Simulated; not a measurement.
# C12H: single-point calculation (part 1 of 2)

- system: C12H (slab, 13 atoms in the cell)
- method: DFT PBE+D3(BJ), scalar-relativistic, plane waves, PAW, PAW set soft_1, spin-polarised

The structure derives from an entry of the Crystallography Open Database. Figures and captions count atoms from 1; the log counts them from 0 in places.

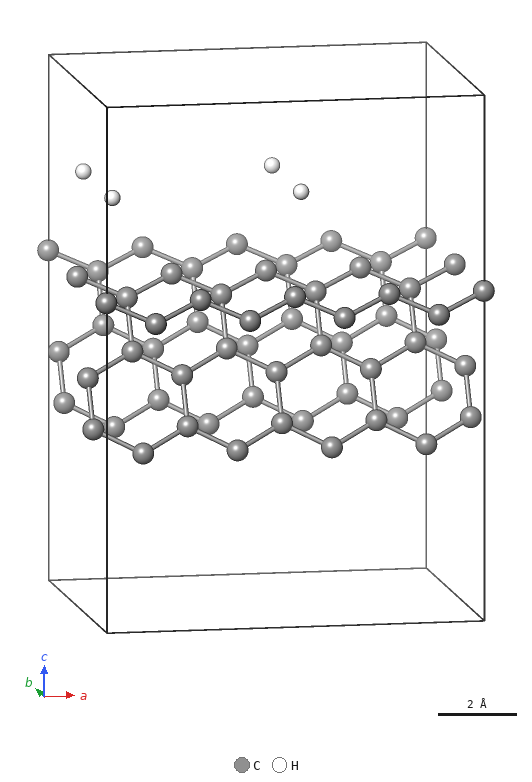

**Figure 1.** The structure (ball-and-stick view of the 2 × 2 repeat of the cell, with the vacuum cut short, seen slightly off an axis). An atom can appear more than once, as a periodic image.

## The input
```yaml
crystal:
  lattice:
    - [4.9311586502, 0.0, 0.0]
    - [0.0, 4.0098697767, 0.0]
    - [0.0, 0.0, 21.6014232414]
  atoms:
    - { symbol: C, position: [0.25, 0.3776970832, 0.185172984] }
    - { symbol: C, position: [0.75, 0.3776970832, 0.185172984] }
    - { symbol: C, position: [0.0, 0.4720802753, 0.213042646] }
    - { symbol: C, position: [0.5, 0.4720802753, 0.213042646] }
    - { symbol: C, position: [0.0, 0.6609562027, 0.2688143161] }
    - { symbol: C, position: [0.5, 0.6609562027, 0.2688143161] }
    - { symbol: C, position: [0.25, 0.7503681903, 0.2962457608] }
    - { symbol: C, position: [0.75, 0.7503681903, 0.2962457608] }
    - { symbol: C, position: [0.25, 0.9412921293, 0.3552728042] }
    - { symbol: C, position: [0.75, 0.9412921293, 0.3552728042] }
    - { symbol: C, position: [0.0, 0.0234303656, 0.3796705036] }
    - { symbol: C, position: [0.5, 0.0234303656, 0.3796705036] }
    - { symbol: H, position: [0.0833333333, 0.3567636989, 0.4954036186], spin: 1.0 }
basis:
  ecutwfc: 420
kpoints:
  mp_grid: { grid: [6, 7, 1] }
hamiltonian:
  xc: pbe
  pseudopotentials: { kind: paw, paw: { folder: soft_1 } }
  dispersion: d3bj
scf:
  occupations: { method: gaussian, width: 0.05 }
output:
  forces: true
  eigenvalues: true
  populations: true
  write_density: true
  write_potential: true
  elf: true
  volumetric_format: npy
magnetization:
  spin_polarized: true
efield:
  axis: 3
  dipole_correction: true
  ramp_width: 0.04
```

Launched with:
```bash
dft run input.yaml --threads 2 --pin off --max-ram 6144MiB --backend cpu --events-out ev --progress --plain --runs-dir out
```

## Output
```
Engine: dft, aarch64-unknown-linux-gnu
Pseudopotentials: kind: paw
Pseudopotential: C, paw, valence charge 4, recommended cutoff 420 eV (normal), [file]
Pseudopotential: H, paw, valence charge 1, recommended cutoff 420 eV (normal), [file]
Functional definition: PBE
  parameter kappa = 0.804
  parameter beta = 0.06672455060314922
  exchange = pbe_x(kappa = kappa, mu = beta*pi^2/3)
  correlation = pbe_c(beta = beta)
Crystal: 13 atoms, lattice volume = 427.132 Å³
Basis set: ecut = 420 eV, 8397 PW (Γ), exchange–correlation on 72×54×300 points (8 copies of the dense FFT grid, shifted against one another)
Bands: 38, of which v1, the nominal top of the filled ones, is band 25 counted from 1 (24 counted from 0)
Symmetry: 1 space group operations
k-points: 22 of 42 (time reversal used)
Non-local potential: C, projectors of the file, l = 0: 2, l = 1: 2, l = 2: 1
Non-local potential: H, projectors of the file, l = 0: 2, l = 1: 1
PAW form: soft (Blöchl's): semilocal exchange-correlation on the pseudo side does not see the compensation charge
PAW one-centre angular grid: C, 110 points (default); XC on 64 Gauss nodes
PAW one-centre angular grid: H, 110 points (default); XC on 64 Gauss nodes
Starting moments: Σ|m| = 1 μB on 1 of 13 sites
Initial wavefunctions: pseudopotential atomic-orbital guess
Functional: x = pbe(κ = 0.804, μ = 0.2195149727645171), c = pbe(β = 0.06672455060314922)
SCF iter   1: F=—  HF=-3020.002485 eV  |F-HF|=—  |Δ(HF+E_count)|=         —  Δρ=3.71e-2 (↑3.71e-2 ↓3.24e-2)  dr2=3.05e1  dr2_m=3.25e-1  M=0.101 μB ∫|m|=0.303 μB  β_m=0.30  ethr=3.10e-3  p=0.000 e·Å  D=7.68e-7 V/Å  ΔV_dip=-0.00 eV  dr2_dipole=5.57e0  V_vac-E_F(+/−)=8.62/8.62 eV  ⟨swp⟩=7.5  Hψ=8641  notcnv=0  defer=53
efield: sawtooth ramp at fractional position 0.8203 (placed from the atoms, in the widest stretch of the axis that holds none; the zero of the levels goes with the place), width 0.0400; the density the first Hamiltonian is built on has a dipole p = 0.000 e·Å; the dipole correction subtracts the counter field D = 7.68e-7 V/Å, which shifts the + side's vacuum level by -0.00 eV against the − side's; the planar-averaged density in the ramp window peaks in size at 1.3e-6 e/Å³
preconditioner: auto → LDOS  [metal: Δε(μ)=0.020 eV  Ē_g=14.153 eV  σ=0.050 eV  W_gap=0.21  n_scr=44 (ndim 8)  ℏωp=12.6 eV  f_vac=0.608  D(μ)=7.89/eV (n_scr^D=44)]
spin=Collinear: LDOS preconditioning applied to the charge; magnetization (m = ρ↑ − ρ↓) channel mixes plain (no charge-response kernel on spin).
SCF iter   2: F=—  HF=-3015.845849 eV  |F-HF|=—  |Δ(HF+E_count)|=    4.16e0  Δρ=2.13e-2 (↑2.13e-2 ↓2.10e-2)  dr2=6.70e0  dr2_m=9.14e-2  M=0.647 μB ∫|m|=1.282 μB  β_m=1.00  ethr=3.10e-3  p=0.215 e·Å  D=9.09e-2 V/Å  ΔV_dip=-1.96 eV  dr2_dipole=2.23e-2  V_vac-E_F(+/−)=6.39/8.35 eV  ⟨swp⟩=2.6  Hψ=3337  notcnv=0  defer=322  κ⁻¹=1.0e0(r=1)
SCF iter   3: F=—  HF=-3014.598662 eV  |F-HF|=—  |Δ(HF+E_count)|=    1.25e0  Δρ=1.58e-2 (↑1.58e-2 ↓1.44e-2)  dr2=3.38e0  dr2_m=1.44e-1  M=0.695 μB ∫|m|=2.073 μB  β_m=1.00  ethr=3.10e-3  p=0.214 e·Å  D=9.05e-2 V/Å  ΔV_dip=-1.96 eV  dr2_dipole=5.28e-3  V_vac-E_F(+/−)=6.16/8.11 eV  ⟨swp⟩=3.0  Hψ=3029  notcnv=0  defer=321  κ⁻¹=3.2e-2(r=2)
SCF iter   4: F=—  HF=-3013.798276 eV  |F-HF|=—  |Δ(HF+E_count)|=   8.00e-1  Δρ=8.86e-3 (↑8.01e-3 ↓8.86e-3)  dr2=1.04e0  dr2_m=1.73e-1  M=0.907 μB ∫|m|=3.112 μB  β_m=1.00  ethr=3.10e-3  p=0.201 e·Å  D=8.51e-2 V/Å  ΔV_dip=-1.84 eV  dr2_dipole=5.11e-2  V_vac-E_F(+/−)=5.69/7.53 eV  ⟨swp⟩=2.0  Hψ=3022  notcnv=0  defer=321  κ⁻¹=3.3e-3(r=3)
SCF iter   5: F=—  HF=-3014.166203 eV  |F-HF|=—  |Δ(HF+E_count)|=   3.68e-1  Δρ=1.29e-2 (↑6.46e-3 ↓1.29e-2)  dr2=2.85e0  dr2_m=2.48e-1  M=1.198 μB ∫|m|=4.311 μB  β_m=1.00  ethr=2.12e-3  p=0.176 e·Å  D=7.45e-2 V/Å  ΔV_dip=-1.61 eV  dr2_dipole=5.49e-1  V_vac-E_F(+/−)=5.55/7.16 eV  ⟨swp⟩=2.0  Hψ=1985  notcnv=0  defer=320  κ⁻¹=1.5e-3(r=4)
SCF iter   6: F=—  HF=-3014.532595 eV  |F-HF|=—  |Δ(HF+E_count)|=   3.66e-1  Δρ=9.15e-3 (↑8.26e-3 ↓9.15e-3)  dr2=2.08e0  dr2_m=1.15e-1  M=1.002 μB ∫|m|=5.177 μB  β_m=1.00  ethr=2.12e-3  p=0.148 e·Å  D=6.27e-2 V/Å  ΔV_dip=-1.35 eV  dr2_dipole=2.60e-1  V_vac-E_F(+/−)=5.35/6.71 eV  ⟨swp⟩=2.0  Hψ=1998  notcnv=0  defer=326  κ⁻¹=1.4e-3(r=5)
SCF iter   7: F=—  HF=-3014.642723 eV  |F-HF|=—  |Δ(HF+E_count)|=   1.10e-1  Δρ=8.07e-3 (↑8.07e-3 ↓6.93e-3)  dr2=1.12e0  dr2_m=4.99e-2  M=1.000 μB ∫|m|=5.757 μB  β_m=1.00  ethr=2.12e-3  p=0.110 e·Å  D=4.66e-2 V/Å  ΔV_dip=-1.01 eV  dr2_dipole=2.86e-2  V_vac-E_F(+/−)=5.19/6.20 eV  ⟨swp⟩=2.0  Hψ=1919  notcnv=0  defer=328  κ⁻¹=1.1e-3(r=6)
SCF iter   8: F=—  HF=-3014.568662 eV  |F-HF|=—  |Δ(HF+E_count)|=   7.41e-2  Δρ=5.23e-3 (↑5.23e-3 ↓4.98e-3)  dr2=4.73e-1  dr2_m=1.20e-2  M=1.000 μB ∫|m|=6.018 μB  β_m=1.00  ethr=2.12e-3  p=0.060 e·Å  D=2.53e-2 V/Å  ΔV_dip=-0.55 eV  dr2_dipole=5.97e-3  V_vac-E_F(+/−)=5.12/5.67 eV  ⟨swp⟩=2.0  Hψ=1942  notcnv=0  defer=328  κ⁻¹=6.9e-4(r=7)
SCF iter   9: F=—  HF=-3014.501059 eV  |F-HF|=—  |Δ(HF+E_count)|=   6.76e-2  Δρ=3.17e-3 (↑2.83e-3 ↓3.17e-3)  dr2=1.49e-1  dr2_m=2.73e-3  M=1.000 μB ∫|m|=6.135 μB  β_m=1.20  ethr=9.64e-4  p=0.029 e·Å  D=1.21e-2 V/Å  ΔV_dip=-0.26 eV  dr2_dipole=2.04e-3  V_vac-E_F(+/−)=5.04/5.30 eV  ⟨swp⟩=2.0  Hψ=2149  notcnv=0  defer=336
Mixer restart at iter 9: flushing history
spin-set hold released at iteration 9 (site moments contracting): the magnetisation degrees of freedom join the quasi-Newton model from the next iteration; the mixer history was flushed
SCF iter  10: F=—  HF=-3014.492179 eV  |F-HF|=—  |Δ(HF+E_count)|=   8.88e-3  Δρ=2.02e-3 (↑2.01e-3 ↓2.02e-3)  dr2=5.85e-2  dr2_m=4.01e-4  M=1.000 μB ∫|m|=6.227 μB  β_m=0.55  ethr=3.03e-4  p=0.028 e·Å  D=1.18e-2 V/Å  ΔV_dip=-0.26 eV  dr2_dipole=8.94e-4  V_vac-E_F(+/−)=4.93/5.18 eV  ⟨swp⟩=2.5  Hψ=2153  notcnv=0  defer=337
density mixer auto → msr1: a metal under ldos (density of states about μ 0.50 of a free-electron gas's, 44 screened modes)
SCF iter  11: F=—  HF=-3014.490004 eV  |F-HF|=—  |Δ(HF+E_count)|=   2.17e-3  Δρ=7.72e-4 (↑7.72e-4 ↓5.62e-4)  dr2=4.44e-3  dr2_m=7.98e-4  M=1.000 μB ∫|m|=6.343 μB  β_m=0.57  ethr=1.19e-4  p=0.014 e·Å  D=5.80e-3 V/Å  ΔV_dip=-0.13 eV  dr2_dipole=4.09e-6  V_vac-E_F(+/−)=4.86/4.99 eV  ⟨swp⟩=2.4  Hψ=2504  notcnv=0  defer=338
SCF iter  12: F=—  HF=-3014.491455 eV  |F-HF|=—  |Δ(HF+E_count)|=   1.45e-3  Δρ=4.35e-4 (↑3.50e-4 ↓4.35e-4)  dr2=4.10e-4  dr2_m=5.11e-4  M=1.000 μB ∫|m|=6.340 μB  β_m=0.66  ethr=9.06e-6  p=0.013 e·Å  D=5.44e-3 V/Å  ΔV_dip=-0.12 eV  dr2_dipole=1.78e-6  V_vac-E_F(+/−)=4.85/4.97 eV  ⟨swp⟩=2.0  Hψ=2694  notcnv=0  defer=338
SCF iter  13: F=—  HF=-3014.492880 eV  |F-HF|=—  |Δ(HF+E_count)|=   1.42e-3  Δρ=1.90e-4 (↑1.90e-4 ↓1.89e-4)  dr2=1.27e-4  dr2_m=1.23e-4  M=1.000 μB ∫|m|=6.318 μB  β_m=0.74  ethr=8.36e-7  p=0.013 e·Å  D=5.62e-3 V/Å  ΔV_dip=-0.12 eV  dr2_dipole=3.40e-7  V_vac-E_F(+/−)=4.84/4.97 eV  ⟨swp⟩=2.1  Hψ=2516  notcnv=0  defer=338
SCF iter  14: F=—  HF=-3014.493154 eV  |F-HF|=—  |Δ(HF+E_count)|=   2.74e-4  Δρ=8.44e-5 (↑3.93e-5 ↓8.44e-5)  dr2=2.48e-5  dr2_m=1.11e-5  M=1.000 μB ∫|m|=6.298 μB  β_m=0.80  ethr=2.60e-7  p=0.013 e·Å  D=5.60e-3 V/Å  ΔV_dip=-0.12 eV  dr2_dipole=2.96e-7  V_vac-E_F(+/−)=4.84/4.97 eV  ⟨swp⟩=3.0  Hψ=2560  notcnv=0  defer=338
SCF iter  15: F=—  HF=-3014.493263 eV  |F-HF|=—  |Δ(HF+E_count)|=   1.09e-4  Δρ=3.00e-5 (↑3.00e-5 ↓2.17e-5)  dr2=5.06e-6  dr2_m=1.59e-6  M=1.000 μB ∫|m|=6.292 μB  β_m=0.78  ethr=5.06e-8  p=0.013 e·Å  D=5.62e-3 V/Å  ΔV_dip=-0.12 eV  dr2_dipole=3.31e-9  V_vac-E_F(+/−)=4.84/4.96 eV  ⟨swp⟩=2.0  Hψ=2523  notcnv=0  defer=338
SCF iter  16: F=—  HF=-3014.493265 eV  |F-HF|=—  |Δ(HF+E_count)|=   2.57e-6  Δρ=1.14e-5 (↑1.14e-5 ↓5.76e-6)  dr2=5.81e-7  dr2_m=2.02e-7  M=1.000 μB ∫|m|=6.290 μB  β_m=0.80  ethr=1.03e-8  p=0.013 e·Å  D=5.68e-3 V/Å  ΔV_dip=-0.12 eV  dr2_dipole=6.20e-9  V_vac-E_F(+/−)=4.84/4.97 eV  ⟨swp⟩=2.0  Hψ=2412  notcnv=0  defer=338
SCF iter  17: F=—  HF=-3014.493265 eV  |F-HF|=—  |Δ(HF+E_count)|=   2.67e-7  Δρ=3.96e-6 (↑3.65e-6 ↓3.96e-6)  dr2=1.83e-7  dr2_m=3.60e-8  M=1.000 μB ∫|m|=6.289 μB  β_m=0.76  ethr=1.19e-9  p=0.013 e·Å  D=5.68e-3 V/Å  ΔV_dip=-0.12 eV  dr2_dipole=8.01e-10  V_vac-E_F(+/−)=4.84/4.97 eV  ⟨swp⟩=2.0  Hψ=2365  notcnv=0  defer=338
SCF iter  18: F=-3014.493266 eV  HF=-3014.493266 eV  |F-HF|=1.19e-8  |Δ(HF+E_count)|=   4.63e-8  Δρ=1.68e-6 (↑1.68e-6 ↓1.56e-6)  dr2=2.19e-8  dr2_m=7.38e-9  M=1.000 μB ∫|m|=6.289 μB  ethr=2.04e-10  p=0.013 e·Å  D=5.67e-3 V/Å  ΔV_dip=-0.12 eV  dr2_dipole=5.29e-10  V_vac-E_F(+/−)=4.84/4.97 eV  ⟨swp⟩=29.5  Hψ=17846  notcnv=0
SCF 1 converged in 18 iterations: F = -3014.493266 eV  dr2 = 2.19e-8
  greatest PAW one-centre occupation: 0.726 electrons in one spin orbital (limit 2), on the C atom at site 11 (counted from 0), in its partial waves of l = 0
```

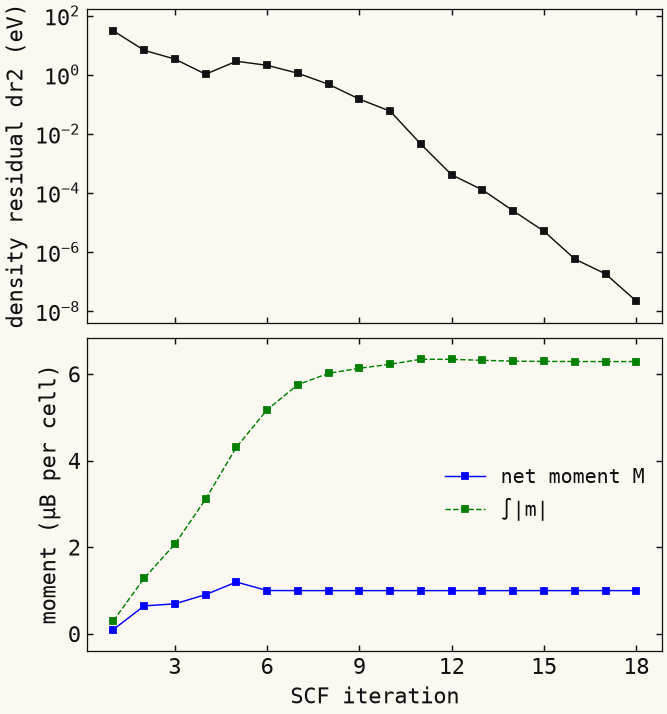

**Figure 2.** Convergence of the self-consistent field: density residual dr2 and magnetic moment against the SCF iteration. The residual comes down, with one marked jump up, by a factor of about 2.5, at step 5. The net moment goes from 0.1 to 1.0 μB per cell.

Timing: the PBE+D3(BJ) single point behind this (13 atoms in its input) took 61 s (wall time) on 2 threads of Arm Neoverse V2, with a peak memory of 0.89 GiB. The host was shared with other jobs. The program was a development build.
